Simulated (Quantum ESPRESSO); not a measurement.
# Angle-resolved view of monolayer Al2ZnS4, part 8 of 8

Wanted: the bands by layer, the work function or ionisation potential, and valence spectra of monolayer Al2ZnS4.

Quantum ESPRESSO 7.5; DFT, PBEsol, plane waves, ultrasoft GBRV pseudopotentials, scalar-relativistic.

So far. Step 2 (The crystal that the slab is cut from): At this level the gap is 0.39 eV on the k-mesh of the self-consistent run, which can miss the band edges. Step 6 (Projected DOS and spectra): The DOS rests on a finite mesh, so a small value at the Fermi level is uncertain. At the Fermi level the DOS is 0.89 states/eV a cell, and on the broadened curves S 3p holds 40 % of the total there.

## Step 11: Maps in the surface zone

The bands are solved at chosen points on the fixed potential, and their plane-wave coefficients give each state's share by layer.

bands.in reads:

```
&control
  calculation = 'bands'
  prefix = 'pes'
  outdir = './tmp'
  pseudo_dir = './pp'
  verbosity = 'high'
  tefield = .true.
  dipfield = .true.
/
&system
  ibrav = 0
  nat = 7
  ntyp = 3
  ecutwfc = 40.0
  ecutrho = 200.0
  occupations = 'smearing'
  nbnd = 34
  smearing = 'fd'
  degauss = 0.00147
  edir = 3
  emaxpos = 0.98
  eopreg = 0.04
  eamp = 0.0
/
&electrons
  conv_thr = 4.2e-08
  mixing_beta = 0.3
  electron_maxstep = 120
  mixing_mode = 'local-TF'
  diago_full_acc = .true.
/
ATOMIC_SPECIES
S 32.0600 s_pbesol_v1.4.uspp.F.UPF
Al 26.9815 al_pbesol_v1.uspp.F.UPF
Zn 65.3800 zn_pbesol_v1.uspp.F.UPF
CELL_PARAMETERS angstrom
 3.696130290 0.000000000 0.000000000
 -1.848065140 3.200941230 0.000000000
 0.000000000 0.000000000 23.983768080
ATOMIC_POSITIONS crystal
S 0.000000020 0.000000190 0.684705740
Al 0.333333350 0.666666870 0.646956600
S 0.333333340 0.666666760 0.555295120
Al 0.666666690 0.333333550 0.496991750
S 0.000000030 0.000000210 0.452057970
Zn -0.000000020 -0.000000440 0.343793190
S 0.666666590 0.333332860 0.318992160
K_POINTS crystal
171
 0.28409070 -0.26204070 0.00000000 1
 0.34374980 -0.29187020 0.00000000 1
 0.40340890 -0.32169980 0.00000000 1
 0.46306810 -0.35152930 0.00000000 1
 -0.47727280 -0.38135890 0.00000000 1
 -0.41761370 -0.41118850 0.00000000 1
 ! [... 163 more points ...]
 -0.05965910 0.02982960 0.00000000 1
 0.00000000 0.00000000 0.00000000 1
```

Launch:

```sh
> OMP_NUM_THREADS=1 mpirun -n 4 pw.x -nk 4 -in bands.in > bands.out
```

The program printed:

```text
[banner, memory and clock lines left out]
Program PWSCF v.7.5 starts

          URL

     Presently no symmetry can be used with electric field

     Atomic positions and unit cell read from directory:
     ./tmp/pes.save/

     G-vector sticks info

     bravais-lattice index     =            0
     lattice parameter (alat)  =       6.9847  a.u.
     unit-cell volume          =    1914.8687 (a.u.)^3
     number of atoms/cell      =            7
     number of atomic types    =            3
     number of electrons       =        50.00
     number of Kohn-Sham states=           34
     kinetic-energy cutoff     =      40.0000  Ry
     charge density cutoff     =     200.0000  Ry
     Exchange-correlation= SLA  PW   PSX  PSC
                           (   1   4  10   8   0   0   0)

     celldm(1)=   6.984674  celldm(2)=   0.000000  celldm(3)=   0.000000
     celldm(4)=   0.000000  celldm(5)=   0.000000  celldm(6)=   0.000000

     crystal axes: (cart. coord. in units of alat)
               a(1) = (   1.000000   0.000000   0.000000 )
               a(2) = (  -0.500000   0.866025   0.000000 )
               a(3) = (   0.000000   0.000000   6.488886 )

     reciprocal axes: (cart. coord. in units 2 pi/alat)
               b(1) = (  1.000000  0.577351 -0.000000 )
               b(2) = (  0.000000  1.154701  0.000000 )
               b(3) = (  0.000000 -0.000000  0.154110 )

     PseudoPot. # 1 for S  read from file:
     ./pp/s_pbesol_v1.4.uspp.F.UPF
     Pseudo is Ultrasoft + core correction, Zval =  6.0
     Generated by new atomic code, or converted to UPF format
     Using radial grid of  907 points,  6 beta functions with:
                l(1) =   0
                l(2) =   0
                l(3) =   1
                l(4) =   1
                l(5) =   2
                l(6) =   2
     Q(r) pseudized with  8 coefficients,  rinner =    1.300   1.300   1.300
                                                       1.300   1.300

     PseudoPot. # 2 for Al read from file:
     ./pp/al_pbesol_v1.uspp.F.UPF
     Pseudo is Ultrasoft + core correction, Zval =  3.0
     Generated by new atomic code, or converted to UPF format
     Using radial grid of  893 points,  3 beta functions with:
                l(1) =   0
                l(2) =   1
                l(3) =   2
     Q(r) pseudized with  8 coefficients,  rinner =    0.900   0.900   0.900
                                                       0.900   0.900

     PseudoPot. # 3 for Zn read from file:
     ./pp/zn_pbesol_v1.uspp.F.UPF
     Pseudo is Ultrasoft, Zval = 20.0
     Generated by new atomic code, or converted to UPF format
     Using radial grid of  943 points,  6 beta functions with:
                l(1) =   0
                l(2) =   0
                l(3) =   1
                l(4) =   1
                l(5) =   2
                l(6) =   2
     Q(r) pseudized with  8 coefficients,  rinner =    1.100   1.100   1.100
                                                       1.100   1.100

     atomic species   valence    mass     pseudopotential
     S                 6.00    32.06000     S ( 1.00)
     Al                3.00    26.98150     Al( 1.00)
     Zn               20.00    65.38000     Zn( 1.00)

     No symmetry found

                                    s                        frac. trans.

      isym =  1     identity

 cryst.   s( 1) = (     1          0          0      )
                  (     0          1          0      )
                  (     0          0          1      )

 cart.    s( 1) = (  1.0000000  0.0000000  0.0000000 )
                  (  0.0000000  1.0000000  0.0000000 )
                  (  0.0000000  0.0000000  1.0000000 )

   Cartesian axes

     site n.     atom                  positions (alat units)
         1        S      tau(   1) = (  -0.0000001   0.0000002   4.4429775  )
         2        Al     tau(   2) = (  -0.0000001   0.5773502   4.1980276  )
         3        S      tau(   3) = (  -0.0000000   0.5773501   3.6032467  )
         4        Al     tau(   4) = (   0.4999999   0.2886752   3.2249228  )
         5        S      tau(   5) = (  -0.0000001   0.0000002   2.9333526  )
         6        Zn     tau(   6) = (   0.0000002  -0.0000004   2.2308348  )
         7        S      tau(   7) = (   0.5000002   0.2886746   2.0699038  )

   Crystallographic axes

     site n.     atom                  positions (cryst. coord.)
         1        S      tau(   1) = (  0.0000000  0.0000002  0.6847057  )
         2        Al     tau(   2) = (  0.3333334  0.6666669  0.6469566  )
         3        S      tau(   3) = (  0.3333333  0.6666668  0.5552951  )
         4        Al     tau(   4) = (  0.6666667  0.3333335  0.4969918  )
         5        S      tau(   5) = (  0.0000000  0.0000002  0.4520580  )
         6        Zn     tau(   6) = ( -0.0000000 -0.0000004  0.3437932  )
         7        S      tau(   7) = (  0.6666666  0.3333329  0.3189922  )

     number of k points=   171  Fermi-Dirac smearing, width (Ry)=  0.0015
                       cart. coord. in units 2pi/alat
        k(    1) = (   0.2840907  -0.1385588   0.0000000), wk =   0.0116959
        k(    2) = (   0.3437498  -0.1385587   0.0000000), wk =   0.0116959
        k(    3) = (   0.4034089  -0.1385588   0.0000000), wk =   0.0116959
        k(    4) = (   0.4630681  -0.1385586   0.0000000), wk =   0.0116959
        k(    5) = (  -0.4772728  -0.7159092   0.0000000), wk =   0.0116959
        k(    6) = (  -0.4176137  -0.7159093   0.0000000), wk =   0.0116959
        k(    7) = (  -0.3579546  -0.7159092   0.0000000), wk =   0.0116959
        k(    8) = (  -0.2982955  -0.7159093   0.0000000), wk =   0.0116959
        k(    9) = (  -0.2386364   0.4387918   0.0000000), wk =   0.0116959
        k(   10) = (  -0.1789773   0.4387918   0.0000000), wk =   0.0116959
        k(   11) = (  -0.1193182   0.4387918   0.0000000), wk =   0.0116959
        k(   12) = (  -0.0596591   0.4387918   0.0000000), wk =   0.0116959
        k(   13) = (   0.0000000   0.4387918   0.0000000), wk =   0.0116959
        k(   14) = (   0.2840907  -0.0788996   0.0000000), wk =   0.0116959
        k(   15) = (   0.3437498  -0.0788997   0.0000000), wk =   0.0116959
        k(   16) = (   0.4034089  -0.0788996   0.0000000), wk =   0.0116959
[...]
cryst. coord.
[...]
k(  164) = (  -0.4176137   0.2088069   0.0000000), wk =   0.0116959
        k(  165) = (  -0.3579546   0.1789773   0.0000000), wk =   0.0116959
        k(  166) = (  -0.2982955   0.1491478   0.0000000), wk =   0.0116959
        k(  167) = (  -0.2386364   0.1193182   0.0000000), wk =   0.0116959
[...]
Computing kpt #:     6  of    43 on this pool

     Computing kpt #:     7  of    43 on this pool

     Computing kpt #:     8  of    43 on this pool

     Computing kpt #:     9  of    43 on this pool

     Computing kpt #:    10  of    43 on this pool

     Computing kpt #:    11  of    43 on this pool

     Computing kpt #:    12  of    43 on this pool

     Computing kpt #:    13  of    43 on this pool

     Computing kpt #:    14  of    43 on this pool

     Computing kpt #:    15  of    43 on this pool

     Computing kpt #:    16  of    43 on this pool

[...]
Computing kpt #:    36  of    43 on this pool

     Computing kpt #:    37  of    43 on this pool

     Computing kpt #:    38  of    43 on this pool

     Computing kpt #:    39  of    43 on this pool

     Computing kpt #:    40  of    43 on this pool

     Computing kpt #:    41  of    43 on this pool

     Computing kpt #:    42  of    43 on this pool

     Computing kpt #:    43  of    43 on this pool

     ethr =  8.40E-11,  avg # of iterations = 68.5

     End of band structure calculation

          k = 0.2841-0.1386 0.0000 (  8168 PWs)   bands (ev):

  -123.7680 -78.1163 -78.0820 -78.0820 -14.6571 -13.9672 -12.6791 -11.2082
    -6.9011  -5.8871  -5.6200  -5.4994  -5.3046  -5.1749  -5.0433  -4.8444
    -4.2937  -4.2423  -3.3174  -3.0367  -2.7346  -1.8040  -1.5655  -0.0719
     0.1051   1.4706   2.0839   3.1851   4.1846   4.5662   4.8324   5.0271
     5.4495   5.6752

          k = 0.3437-0.1386 0.0000 (  8182 PWs)   bands (ev):

  -123.7680 -78.1163 -78.0821 -78.0820 -14.4894 -13.7976 -12.6244 -11.0832
    -7.1372  -6.1954  -5.5788  -5.4630  -5.4488  -5.1829  -5.0387  -4.9074
    -4.5022  -4.3671  -3.5700  -3.1162  -2.8956  -1.9526  -1.8390  -0.2012
     0.0218   1.3601   1.9279   3.0326   4.2065   4.4737   4.9923   5.1919
     5.6062   5.9282

          k = 0.4034-0.1386 0.0000 (  8194 PWs)   bands (ev):

  -123.7680 -78.1163 -78.0821 -78.0820 -14.3233 -13.6283 -12.5830 -10.9650
    -7.3954  -6.4734  -5.5468  -5.5188  -5.4220  -5.1727  -5.0333  -4.9496
    -4.7226  -4.4478  -3.7944  -3.3367  -3.0235  -2.1672  -1.9152  -0.5023
     0.0841   1.3483   1.8919   2.8773   4.1487   4.4316   4.9702   5.4966
     5.7656   6.1533

          k = 0.4631-0.1386 0.0000 (  8205 PWs)   bands (ev):

  -123.7680 -78.1163 -78.0821 -78.0820 -14.1776 -13.4783 -12.5571 -10.8661
    -7.5975  -6.6939  -5.5967  -5.4611  -5.3947  -5.1518  -5.0488  -5.0011
    -4.8965  -4.5132  -3.9842  -3.5610  -3.1558  -2.3749  -1.9074  -0.8149
     0.1455   1.4124   1.9863   2.7862   4.0258   4.4816   4.9964   5.7027
     6.0381   6.2516

          k =-0.4773-0.7159 0.0000 (  8207 PWs)   bands (ev):

[...]
6.0903   6.3700

          k =-0.4176-0.7159 0.0000 (  8201 PWs)   bands (ev):

[...]
6.0703   6.3694

          k =-0.3580-0.7159 0.0000 (  8206 PWs)   bands (ev):

[...]
6.0666   6.3461

          k =-0.2983-0.7159 0.0000 (  8203 PWs)   bands (ev):

[...]
6.0862   6.3662

          k =-0.2386 0.4388 0.0000 (  8211 PWs)   bands (ev):

[...]
6.0686   6.2289

          k =-0.1790 0.4388 0.0000 (  8219 PWs)   bands (ev):

[...]
5.9327   6.1510

          k =-0.1193 0.4388 0.0000 (  8193 PWs)   bands (ev):

[...]
5.9067   6.1779

          k =-0.0597 0.4388 0.0000 (  8188 PWs)   bands (ev):

[...]
5.7311   6.2447

          k = 0.0000 0.4388 0.0000 (  8178 PWs)   bands (ev):

[...]
5.6037   6.2564

          k = 0.2841-0.0789 0.0000 (  8160 PWs)   bands (ev):

[...]
k = 0.3437-0.0789 0.0000 (  8182 PWs)   bands (ev):

[...]
k = 0.4034-0.0789 0.0000 (  8197 PWs)   bands (ev):

[...]
k = 0.4631-0.0789 0.0000 (  8208 PWs)   bands (ev):

[...]
k =-0.4773-0.6563 0.0000 (  8220 PWs)   bands (ev):

[...]
k =-0.4176-0.6563 0.0000 (  8202 PWs)   bands (ev):

[...]
k =-0.3580-0.6563 0.0000 (  8209 PWs)   bands (ev):

[...]
k =-0.2983-0.6563 0.0000 (  8209 PWs)   bands (ev):

[...]
k =-0.2386-0.6563 0.0000 (  8195 PWs)   bands (ev):

[...]
k =-0.1790-0.6563 0.0000 (  8209 PWs)   bands (ev):

[...]
k =-0.1193 0.4985 0.0000 (  8215 PWs)   bands (ev):

[...]
k =-0.0597 0.4985 0.0000 (  8190 PWs)   bands (ev):

[...]
k = 0.0000 0.4985 0.0000 (  8198 PWs)   bands (ev):

[...]
k = 0.2841-0.0192 0.0000 (  8166 PWs)   bands (ev):

[...]
k = 0.3437-0.0192 0.0000 (  8195 PWs)   bands (ev):

[...]
k = 0.4034-0.0192 0.0000 (  8215 PWs)   bands (ev):

[...]
k = 0.4631-0.0192 0.0000 (  8223 PWs)   bands (ev):

[...]
k =-0.4773-0.5966 0.0000 (  8205 PWs)   bands (ev):

[...]
k =-0.4176-0.5966 0.0000 (  8214 PWs)   bands (ev):

[...]
k =-0.3580-0.5966 0.0000 (  8188 PWs)   bands (ev):

[...]
k =-0.2983-0.5966 0.0000 (  8201 PWs)   bands (ev):

[...]
k =-0.2386-0.5966 0.0000 (  8201 PWs)   bands (ev):

[...]
k =-0.1790-0.5966 0.0000 (  8210 PWs)   bands (ev):

[...]
k =-0.1193-0.5966 0.0000 (  8208 PWs)   bands (ev):

[...]
k =-0.0597-0.5966 0.0000 (  8187 PWs)   bands (ev):

[...]
k = 0.0000 0.5581 0.0000 (  8200 PWs)   bands (ev):

[...]
k = 0.2841 0.0404 0.0000 (  8166 PWs)   bands (ev):

[...]
k = 0.3437 0.0404 0.0000 (  8203 PWs)   bands (ev):

[...]
k = 0.4034 0.0404 0.0000 (  8207 PWs)   bands (ev):

[...]
k = 0.4631 0.0404 0.0000 (  8221 PWs)   bands (ev):

[...]
k =-0.4773-0.5369 0.0000 (  8207 PWs)   bands (ev):

[...]
k =-0.4176-0.5369 0.0000 (  8212 PWs)   bands (ev):

[...]
k =-0.3580-0.5369 0.0000 (  8211 PWs)   bands (ev):

[...]
k =-0.2983-0.5369 0.0000 (  8211 PWs)   bands (ev):

[...]
6.0110   6.5567

          k =-0.2386-0.5369 0.0000 (  8209 PWs)   bands (ev):

[...]
6.0142   6.3188

          k =-0.1790-0.5369 0.0000 (  8208 PWs)   bands (ev):

[...]
6.0978   6.3571

          k =-0.1193-0.5369 0.0000 (  8202 PWs)   bands (ev):

[...]
6.0175   6.4943

          k =-0.0597-0.5369 0.0000 (  8188 PWs)   bands (ev):

[...]
5.9755   6.5007

          k = 0.0000-0.5369 0.0000 (  8198 PWs)   bands (ev):

[...]
5.9577   6.3966

          k = 0.2841 0.1001 0.0000 (  8173 PWs)   bands (ev):

[...]
-4.3115  -4.1840  -3.4411  -2.8565  -2.6655  -1.8635  -1.4169  -0.1027
     0.1196   1.6808   2.2711   3.2307   4.0973   4.3730   4.8057   5.0687
     5.3505   5.6492

          k = 0.3437 0.1001 0.0000 (  8178 PWs)   bands (ev):

  -123.7680 -78.1163 -78.0820 -78.0820 -14.5268 -13.8358 -12.6333 -11.1104
    -7.0463  -6.0748  -5.5865  -5.4689  -5.3955  -5.1857  -5.0415  -4.9309
    -4.5675  -4.3401  -3.6902  -3.0049  -2.7671  -2.0388  -1.7515  -0.2957
     0.0366   1.6409   2.1838   3.1337   4.1186   4.3856   5.1041   5.1827
     5.4964   5.8091

          k = 0.4034 0.1001 0.0000 (  8191 PWs)   bands (ev):

  -123.7680 -78.1163 -78.0821 -78.0820 -14.3507 -13.6573 -12.5842 -10.9837
    -7.2947  -6.3555  -5.5311  -5.5057  -5.4253  -5.1888  -5.0451  -4.9944
[... further rows ...]
[key lines of the parts left out:]
Dipole field          0.0027 Ry au,
```

Run time: 4 min. Hardware: 4 MPI ranks of Arm Neoverse V2, shared host; 16 min of CPU time.

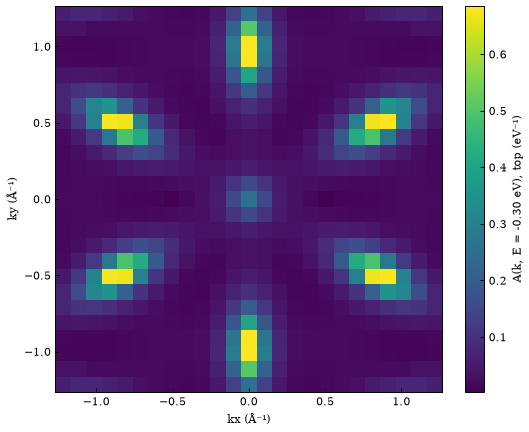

A(k, E = -0.30 eV), top over kx and ky. Zero: Fermi level; centre [0, 0, 0]; axes [1, 0, 0], [0, 1, 0].

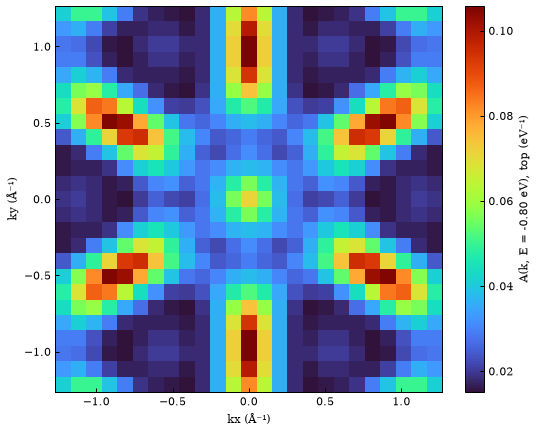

A(k, E = -0.80 eV), top over kx and ky. Zero: Fermi level; centre [0, 0, 0]; axes [1, 0, 0], [0, 1, 0].

Levels are drawn here with a half width of 0.15 eV, so heights of A(k,E) don't compare between steps with other widths.

In the map at -0.30 eV the intensity peaks 1.01 Å⁻¹ from the map's centre (the map runs past the first zone), and 9 % of the points pass 30 % of that peak; the grid step of 0.10 Å⁻¹ is coarse against sharp contours.

## Step 12: Summary of results

```
work function : 3.26 eV (other face 6.61 eV)
```

What this shows: The Fermi level of monolayer Al2ZnS4 lies 3.26 eV (other face 6.61 eV) below the vacuum. At 21.2 eV the valence spectrum has its highest listed peaks within 10.8 eV at 0.9 eV (S 3p), 6.0 eV (S 3p) and 7.7 eV (S 3p). At 1486.7 eV the valence spectrum has its highest listed peak within 13 eV at 6.1 eV (Zn 3d). The shell named is the one with most of the intensity, cross sections included, not always the one with most states there. In the main run, from 1486.7 eV towards hard X-rays the S 3s share grows by 37 points, as its cross section falls more slowly with photon energy than those of the shells it gains on. The structure comes from a computed Materials Project entry, not from a measurement. The in-plane lattice is the parent's, not this functional's own. Semilocal functionals put filled localised shells such as Zn 3d too near the top of the filled states. Small or evenly spaced maxima in the DOS and spectra can be ripples of the k-mesh.

[Logs are printed without paths, hosts, clocks, repeated set-up lines and the standing remarks that a program may print on its own settings, such as how far it seeks lower states.]

[Hosts, paths, dates, database ids (printed as entryN), source tags and the programs' standing remarks are cut or masked in the printed files.]

[Maps of the electrostatic potential energy from the unnamed code leave out the sawtooth potential of an applied field or a dipole correction, so their vacuum need not be flat; work functions include it.]
